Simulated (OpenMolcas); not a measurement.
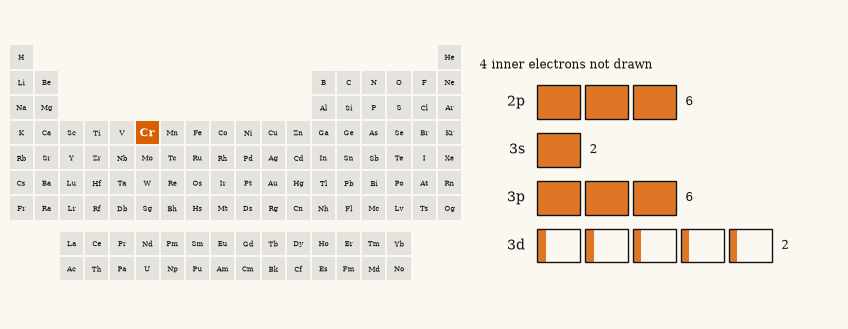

**Figure 1.** Left, the place of chromium in the periodic table; right, the outer shells of the leading configuration of the lowest level: a box for each of the 2l + 1 orbitals, shaded by the share of the shell that is filled, with the electron count at the right.

**Multiconfigurational calculation for Cr⁴⁺**

System: Cr⁴⁺, among 6 point charges of −1.3 e at 1.72 Å, trigonal antiprism (D3d), axial distortion 0.87, whose field is part of the energies.
Method: state-averaged CASSCF, active space 2 electrons in the shell 3d, basis ANO-RCC-VDZP, DKH2 scalar Hamiltonian, spin-orbit coupling by RASSI with atomic mean-field integrals (OpenMolcas).

**Results in brief**

- outcome: converged
- energy of the lowest spin-free term: −1055.61538 hartree
- energy of the lowest spin-orbit level: −1055.61610 hartree
- largest spread among components of a term: 0.0 cm⁻¹
- hardware: 1 thread of Arm Neoverse V1, 24 GiB of memory available, shared host
- wall time: 5.2 s

**Notes**

Without dynamic correlation the splittings between terms come out too large, often by 20 to 50 %. Caveats: point charges lack covalency, field too small at true ligand charges.

**The input**
```
&GATEWAY
Coord
1

Cr 0.0 0.0 0.0
Basis=ANO-RCC-VDZP
Group=XYZ
NoMove
AngMom=0.0 0.0 0.0
AMFI
XField
3 Angstrom 0
0.000000 1.270548 1.159357 -1.300000
1.100326 -0.635274 1.159357 -1.300000
1.100326 0.635274 -1.159357 -1.300000
&SEWARD
&RASSCF
FileOrb=start.orb
Symmetry=1
Spin=3
nActEl=2 0 0
Inactive=3 6
Ras2=5 0
CIRoot=10 10 1
SDav=10
CIMx=300
Iter=120 100
PrWF=0.3
OrbListing=Nothing
MaxOrb=0
>>> COPY $Project.JobIph JOB001
&RASSCF
FileOrb=start.orb
Symmetry=1
Spin=1
nActEl=2 0 0
Inactive=3 6
Ras2=5 0
CIRoot=15 15 1
SDav=15
CIMx=300
Iter=120 100
PrWF=0.3
OrbListing=Nothing
MaxOrb=0
>>> COPY $Project.JobIph JOB002
&RASSI
NrOfJobIphs=2 10 15
1 2 3 4 5 6 7 8 9 10
1 2 3 4 5 6 7 8 9 10 11 12 13 14 15
IphNames
JOB001
JOB002
EJob
SpinOrbit
DIPRint=1.0
SOCoupling=1000.0
Subsets=2
Property=9
'ANGMOM' 1 'ANGMOM' 2 'ANGMOM' 3 'MLTPL  1' 1 'MLTPL  1' 2 'MLTPL  1' 3
'AMFI' 1 'AMFI' 2 'AMFI' 3
SOProperty=3
'ANGMOM' 1 'ANGMOM' 2 'ANGMOM' 3
```

The file start.orb holds starting orbitals from an earlier step. A driver script formed the levels outside the program, from RASSI's spin-orbit matrix and the active-space energies, averaged over the components of each term or state.

Run as:
```bash
OMP_NUM_THREADS=1 MOLCAS_MEM=1689 MOLCAS_PROJECT=a pymolcas a.inp > a.log  # once for each step of the input, in one work folder
```

**Log (extracts)**
```
--- SEWARD ---
Basis set label: CR.ANO-RCC...5S4P2D1F.

      Electronic valence basis set:
      ------------------
      Associated Effective Charge  24.000000 au
      Associated Actual Charge     24.000000 au
      Nuclear Model: Point charge

      Shell  nPrim  nBasis  Cartesian Spherical Contaminant
         s      21       5        X
         p      15       4        X
         d      10       2                 X
         f       6       1                 X
                  Relativistic Douglas-Kroll-Hess integrals:
                    - DKH order of Hamiltonian: 2
                    - DKH order of Properties : 0
                  Atomic mean-field integrals
--- RASSCF ---
Wave function specifications:
      -----------------------------

      Number of closed shell electrons          18
      Number of electrons in active shells       2
      Max number of holes in RAS1 space          0
      Max nr of electrons in RAS3 space          0
      Number of inactive orbitals                9
      Number of active orbitals                  5
      Number of secondary orbitals              20
      Spin quantum number                      1.0
      State symmetry                             1
Orbital specifications:
      -----------------------

      Symmetry species                           1   2
                                                ag  au
      Frozen orbitals                            0   0
      Inactive orbitals                          3   6
      Active orbitals                            5   0
      RAS1 orbitals                              0   0
      RAS2 orbitals                              5   0
      RAS3 orbitals                              0   0
      Secondary orbitals                         7  13
      Deleted orbitals                           0   0
      Number of basis functions                 15  19
      Number of CSFs                            10
      Number of root(s) required                10
      Iter CI   SX   CI       RASSCF       Energy    max ROT     max BLB   max BLB  Level Ln srch  Step   QN
          iter iter root      energy       change     param      element    value   shift minimum  type update
 Nr of preliminary CI iterations:   1
      Total energies have been shifted. Add                -1000.00 au
        1   1    7    0   -55.13861600    0.00E+00  -2.95E-01*   6  12 2 -6.17E-01*  0.00   0.00    SX    NO
        2   1    7    0   -55.56152458   -4.23E-01*  3.52E-02    4  10 2  1.80E-01*  0.18   0.00    SX    NO
        3   1    6    0   -55.57364352   -1.21E-02* -2.06E-02    6  12 2 -2.44E-02*  0.11   0.00    SX    NO
        4   1    6    0   -55.57446982   -8.26E-04*  9.80E-03    4  10 2  1.20E-02*  0.13   0.00    SX    NO
        5   1    6    0   -55.57457502   -1.05E-04*  4.55E-03    6  12 2 -3.88E-03*  0.13   0.72    QN   YES
        6   1    5    0   -55.57459412   -1.91E-05* -9.05E-04    6  12 2 -2.02E-04*  0.13   0.98    QN   YES
        7   1    5    0   -55.57459425   -1.31E-07*  2.83E-04    4  10 2  1.38E-04*  0.13   0.66    QN   YES
        8   1    3    0   -55.57459429   -4.59E-08*  3.68E-07    4  10 2  2.58E-06   0.13   1.00    QN   YES
        9   1    2    0   -55.57459429   -5.00E-12  -8.90E-08    6  12 2 -5.72E-07   0.13   1.20    QN   YES
      Convergence after  9 iterations
       10   1    2    0   -55.57459429    6.82E-13  -8.90E-08    6  12 2 -2.31E-08   0.13   1.20    QN   YES
      Natural orbitals and occupation numbers for root  1
      sym 1:   0.984128   0.984128  -0.000000   0.015872   0.015872
      Natural orbitals and occupation numbers for root  2
      sym 1:   0.983211  -0.000000   0.983211   0.016789   0.016789
      Natural orbitals and occupation numbers for root  3
      sym 1:   0.016789  -0.000000   0.983211   0.016789   0.983211
::    RASSCF root number  1 Total energy:  -1055.61538148
::    RASSCF root number  2 Total energy:  -1055.61264154
::    RASSCF root number  3 Total energy:  -1055.61264154
::    RASSCF root number  4 Total energy:  -1055.60283403
::    RASSCF root number  5 Total energy:  -1055.59497907
::    RASSCF root number  6 Total energy:  -1055.59497906
::    RASSCF root number  7 Total energy:  -1055.58174992
::    RASSCF root number  8 Total energy:  -1055.52486124
::    RASSCF root number  9 Total energy:  -1055.50293753
::    RASSCF root number 10 Total energy:  -1055.50293752
--- RASSCF ---
Wave function specifications:
      -----------------------------

      Number of closed shell electrons          18
      Number of electrons in active shells       2
      Max number of holes in RAS1 space          0
      Max nr of electrons in RAS3 space          0
      Number of inactive orbitals                9
      Number of active orbitals                  5
      Number of secondary orbitals              20
      Spin quantum number                      0.0
      State symmetry                             1
Orbital specifications:
      -----------------------

      Symmetry species                           1   2
                                                ag  au
      Frozen orbitals                            0   0
      Inactive orbitals                          3   6
      Active orbitals                            5   0
      RAS1 orbitals                              0   0
      RAS2 orbitals                              5   0
      RAS3 orbitals                              0   0
      Secondary orbitals                         7  13
      Deleted orbitals                           0   0
      Number of basis functions                 15  19
      Number of CSFs                            15
      Number of root(s) required                15
      Iter CI   SX   CI       RASSCF       Energy    max ROT     max BLB   max BLB  Level Ln srch  Step   QN
          iter iter root      energy       change     param      element    value   shift minimum  type update
 Nr of preliminary CI iterations:   1
      Total energies have been shifted. Add                -1000.00 au
        1   1    6    0   -55.48988636    0.00E+00  -1.52E-02    5  12 1 -8.39E-03*  0.13   0.00    SX    NO
        2   1    6    0   -55.49048797   -6.02E-04*  3.08E-03    6  12 2 -8.45E-03*  0.11   0.00    SX    NO
        3   1    5    0   -55.49052702   -3.91E-05*  1.79E-03    4  10 2  2.18E-03*  0.12   0.00    SX    NO
        4   1    5    0   -55.49053182   -4.80E-06*  9.29E-04    4  10 2 -8.59E-04*  0.12   0.00    SX    NO
        5   1    5    0   -55.49053249   -6.70E-07*  3.35E-04    4  10 2  3.03E-04*  0.12   0.72    QN   YES
        6   1    4    0   -55.49053261   -1.25E-07* -2.84E-05    6  12 2  8.14E-06   0.12   0.99    QN   YES
        7   1    3    0   -55.49053262   -2.24E-10   7.61E-06    6  12 2 -4.29E-06   0.12   0.71    QN   YES
      Convergence after  7 iterations
        8   1    3    0   -55.49053262   -4.27E-11   7.61E-06    3   9 1  6.31E-08   0.12   0.71    QN   YES
      Natural orbitals and occupation numbers for root  1
      sym 1:   0.692506   0.103571   0.103570   0.407853   0.692499
      Natural orbitals and occupation numbers for root  2
      sym 1:   0.872821   0.030751   0.035649   0.912445   0.148333
      Natural orbitals and occupation numbers for root  3
      sym 1:   0.893176   0.000000   0.893331   0.106927   0.106566
::    RASSCF root number  1 Total energy:  -1055.54147184
::    RASSCF root number  2 Total energy:  -1055.53834145
::    RASSCF root number  3 Total energy:  -1055.53834145
::    RASSCF root number  4 Total energy:  -1055.53205305
::    RASSCF root number  5 Total energy:  -1055.53205304
::    RASSCF root number  6 Total energy:  -1055.51193622
::    RASSCF root number  7 Total energy:  -1055.51193621
::    RASSCF root number  8 Total energy:  -1055.49253905
::    RASSCF root number  9 Total energy:  -1055.49035273
::    RASSCF root number 10 Total energy:  -1055.47221270
::    RASSCF root number 11 Total energy:  -1055.47097731
::    RASSCF root number 12 Total energy:  -1055.47097730
::    RASSCF root number 13 Total energy:  -1055.46825156
::    RASSCF root number 14 Total energy:  -1055.46825154
::    RASSCF root number 15 Total energy:  -1055.31829377
--- RASSI ---
SPIN-FREE ENERGIES:
  (Shifted by EMIN (a.u.) =      -1055.6153814751)

 SF State       Relative EMIN(au)   Rel lowest level(eV)    D:o, cm**(-1)      L_eff

     1             0.0000000000        0.0000000000              0.0000         2.9
     2             0.0027399328        0.0745573685            601.3457         3.0
     3             0.0027399354        0.0745574404            601.3463         3.0
     4             0.0125474495        0.3414334942           2753.8468         3.0
     5             0.0204024031        0.5551776710           4477.8099         3.0
     6             0.0204024165        0.5551780346           4477.8128         3.0
     7             0.0336315547        0.9151612242           7381.2731         2.9
    11             0.0739096309        2.0111835135          16221.2890         2.0
    12             0.0770400227        2.0963658132          16908.3306         2.7
    13             0.0770400282        2.0963659637          16908.3318         2.7
    14             0.0833284283        2.2674820488          18288.4761         2.5
    15             0.0833284358        2.2674822508          18288.4777         2.5
     8             0.0905202368        2.4631811270          19866.8956         1.3
    16             0.1034452586        2.8148888874          22703.6100         3.6
    17             0.1034452664        2.8148891004          22703.6117         3.6
     9             0.1124439427        3.0597555553          24678.5929         1.0
    10             0.1124439583        3.0597559795          24678.5963         1.0
    18             0.1228424206        3.3427125539          26960.7950         4.0
    19             0.1250287432        3.4022054227          27440.6373         4.0
    20             0.1431687715        3.8958207406          31421.9134         4.0
    21             0.1444041628        3.9294374503          31693.0504         3.9
    22             0.1444041748        3.9294377761          31693.0530         3.9
    23             0.1471299197        4.0036090729          32291.2849         3.7
    24             0.1471299357        4.0036095095          32291.2884         3.7
    25             0.2970877018        8.0841682023          65203.2138         0.3
     Dipole printing threshold changed to   1.00000000E+00
Eigenvalues of complex Hamiltonian:
   -----------------------------------
  (Shifted by EMIN (a.u.) =      -1055.6153814751)

 SO State       Relative EMIN(au)   Rel lowest level(eV)    D:o, cm**(-1)     J-value

     1            -0.0007199585        0.0000000000              0.0000         1.8
     2            -0.0007199575        0.0000000284              0.0002         1.8
     3            -0.0005633961        0.0042602792             34.3615         1.9
     4             0.0011826587        0.0517728525            417.5762         2.4
     5             0.0011826605        0.0517729001            417.5766         2.4
     6             0.0028890527        0.0982061972            792.0864         2.8
     7             0.0028890555        0.0982062753            792.0870         2.8
     8             0.0038705000        0.1249127401           1007.4892         2.4
     9             0.0045111596        0.1423459762           1148.0977         2.9
    10             0.0127079357        0.3653916148           2947.0821         1.7
    11             0.0127079360        0.3653916233           2947.0822         1.7
    12             0.0127093904        0.3654312014           2947.4014         2.0
    13             0.0194987145        0.5501781192           4437.4858         2.7
    14             0.0198487727        0.5597036896           4514.3147         3.0
    15             0.0203935747        0.5745285062           4633.8849         3.1
    16             0.0203935874        0.5745288515           4633.8877         3.1
    17             0.0211627494        0.5954588165           4802.6992         3.1
    18             0.0211627495        0.5954588201           4802.6993         3.1
    19             0.0338719018        0.9412924715           7592.0358         2.7
    20             0.0338719021        0.9412924800           7592.0359         2.7
    21             0.0339024131        0.9421227261           7598.7322         2.9
    22             0.0739048538        2.0306445911          16378.2532         2.0
    23             0.0769512277        2.1135406489          17046.8550         1.7
    24             0.0769512334        2.1135408020          17046.8562         1.7
    25             0.0832208463        2.2841456615          18422.8772         1.6
    26             0.0832208543        2.2841458780          18422.8789         1.6
    27             0.0905506444        2.4835996272          20031.5819         1.8
    28             0.0905802930        2.4844064078          20038.0890         1.6
    29             0.0905802935        2.4844064207          20038.0891         1.6
    30             0.1034777820        2.8353649620          22868.7607         1.7
    31             0.1034777896        2.8353651688          22868.7623         1.7
    32             0.1116849970        3.0586946601          24670.0362         1.0
    33             0.1117175133        3.0595794727          24677.1727         1.2
    34             0.1125754266        3.0829244846          24865.4629         1.4
    35             0.1125754419        3.0829249005          24865.4662         1.4
    36             0.1133164089        3.1030876404          25028.0897         1.1
    37             0.1133164089        3.1030876387          25028.0897         1.1
    38             0.1228697349        3.3630468837          27124.8024         2.9
    39             0.1250488268        3.4223429950          27603.0578         2.9
    40             0.1431955605        3.9161407756          31585.8055         3.9
    41             0.1444317782        3.9497799721          31857.1239         3.8
Weights of the five most important spin-orbit-free states for each spin-orbit state.

 SO State  Total energy (au)           Spin-free states, spin, and weights
 -------------------------------------------------------------------------------------------------------
    1        -0.000720       1 1.0  0.8635    2 1.0  0.1098    4 1.0  0.0230    6 1.0  0.0019    3 1.0  0.0009
    2        -0.000720       1 1.0  0.8635    3 1.0  0.1098    4 1.0  0.0230    5 1.0  0.0019    2 1.0  0.0009
    3        -0.000563       1 1.0  0.9057    2 1.0  0.0446    3 1.0  0.0446    5 1.0  0.0023    6 1.0  0.0023
    4         0.001183       3 1.0  0.4942    2 1.0  0.4942    5 1.0  0.0083    1 1.0  0.0022    6 1.0  0.0004
    5         0.001183       2 1.0  0.4942    3 1.0  0.4942    6 1.0  0.0083    1 1.0  0.0022    5 1.0  0.0004
    6         0.002889       2 1.0  0.8762    1 1.0  0.1146    6 1.0  0.0042    5 1.0  0.0039    4 1.0  0.0008
    7         0.002889       3 1.0  0.8762    1 1.0  0.1146    5 1.0  0.0042    6 1.0  0.0039    4 1.0  0.0008
    8         0.003871       3 1.0  0.4888    2 1.0  0.4888    4 1.0  0.0212    5 1.0  0.0005    6 1.0  0.0005
    9         0.004511       3 1.0  0.4548    2 1.0  0.4548    1 1.0  0.0901   18 0.0  0.0001    7 1.0  0.0001
   10         0.012708       4 1.0  0.9675    1 1.0  0.0172    2 1.0  0.0061    7 1.0  0.0049    6 1.0  0.0036
   11         0.012708       4 1.0  0.9675    1 1.0  0.0172    3 1.0  0.0061    7 1.0  0.0049    5 1.0  0.0036
   12         0.012709       4 1.0  0.9759    3 1.0  0.0103    2 1.0  0.0103    5 1.0  0.0017    6 1.0  0.0017
```

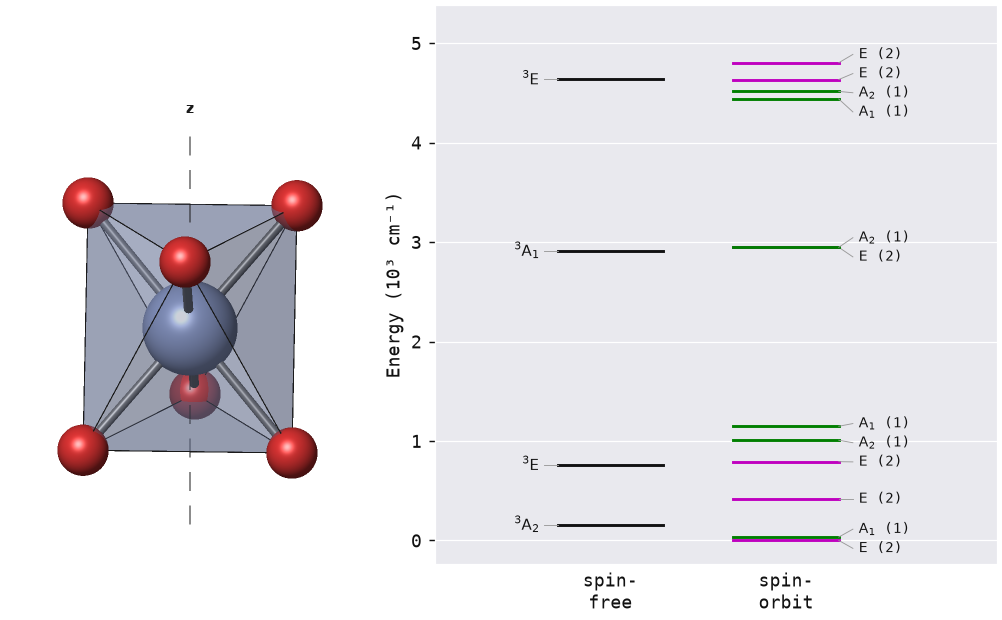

**Figure 2.** Cr⁴⁺ (3d²) among 6 point charges of −1.3 e at 1.72 Å, arranged as: trigonal antiprism (D3d), axial distortion 0.87, with its levels. Labels give the representation in O, Td, D4 or D3 as the site allows (double group for half-integer spin) where it could be assigned and, in brackets, the degeneracy; spin-free states, where drawn, share the zero of the spin-orbit levels. The ground level is E, doubly degenerate, 100 % from states of spin multiplicity 3. Its principal g values are 0.00, 0.00 and 1.86, easy-axis. The next level lies at 34 cm⁻¹ (A₁). The lowest spin-free state is ³A₂, from the free-ion F term; of the same spin there follow at 601 cm⁻¹ (³E), 2,750 cm⁻¹ (³A₁) and 4,480 cm⁻¹ (³E) above it.
